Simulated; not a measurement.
# Structure of LaBr₃

LaBr₃ (space group P6₃/m, No. 176), a = 7.921 Å and c = 4.454 Å. The picture shows the structure after relaxing cell and atoms with PBEsol.

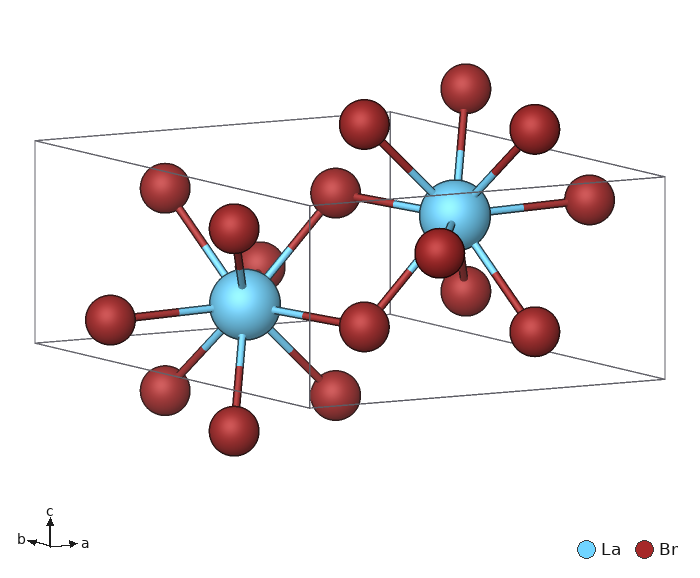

The frame is the conventional cell. Atoms beyond the cell are drawn where they complete the neighbours of those inside.

Each La has nine Br neighbours, 3.06–3.13 Å away, at the corners of a tricapped trigonal prism. Each Br is bound to three La. Taken together, the bonds run through the whole crystal in three dimensions.

The conventional cell holds 2 formula units in 242.0 Å³, which makes a density of 5.20 g/cm³.

Measured cost: 28 s on 4 threads of Arm Neoverse V1, shared host (cell relaxation, PBEsol, LaBr3, 8 atoms, k-mesh 6×6×6, cutoff 420 eV).
